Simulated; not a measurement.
# CaS: density of states, PBE, PBEsol and LDA

Oldhamite (CaS) in the cubic space group Fm3̄m; a = 5.686 Å. The same cell was run with PBE, PBEsol and LDA. Each set counts from its own valence-band top. Curves are smoothed (Gaussian, σ = 0.1 eV).

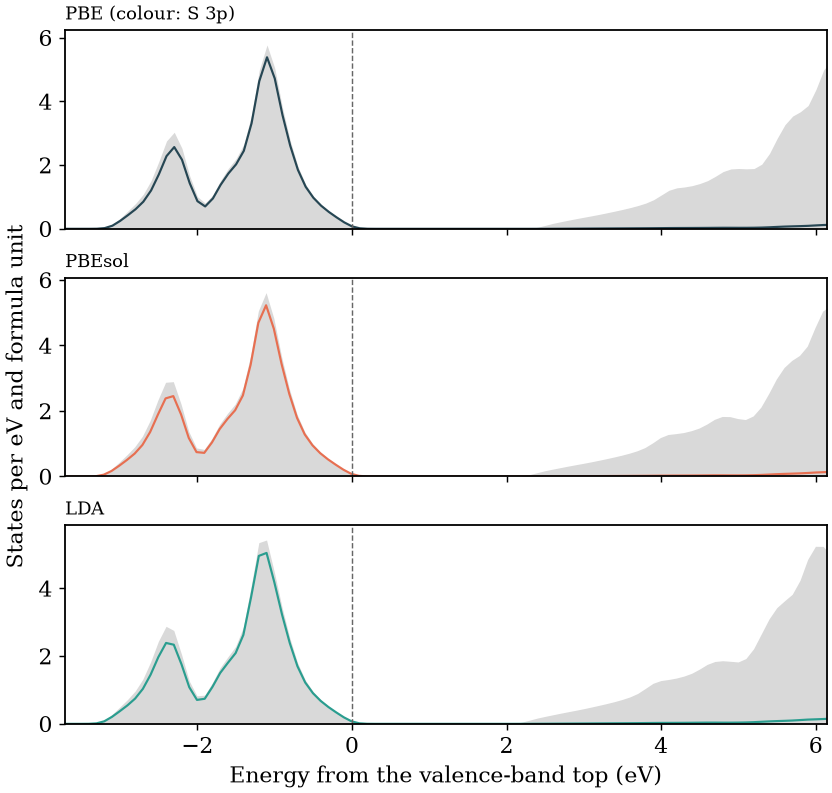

Means are taken over the group of filled bands that holds most of a shell.

```
 level  gap (eV)  mean energy of filled S 3p (eV)  mean energy of filled S 3s (eV)
   PBE      2.35                            −1.45                           −10.69
PBEsol      2.23                            −1.48                           −10.67
   LDA      2.14                            −1.49                           −10.65
```

PBE gives the widest gap, 2.35 eV, and LDA the narrowest, 2.14 eV. The mean energies in the table differ by less than 0.1 eV.

Unless a measurement is named, the values are calculated.

Measured cost of the runs behind these results (SCF, bands and DOS, CaS, 2 atoms, k-mesh 8×8×8, cutoff 420 eV, dense mesh 14×14×14), all on 4 threads of Intel Xeon Platinum 8375C at 2.90GHz (Ice Lake), shared host:

| level | wall time |
| --- | --- |
| PBE | 3 s |
| PBEsol | 1.2 s |
| LDA | 1.2 s |
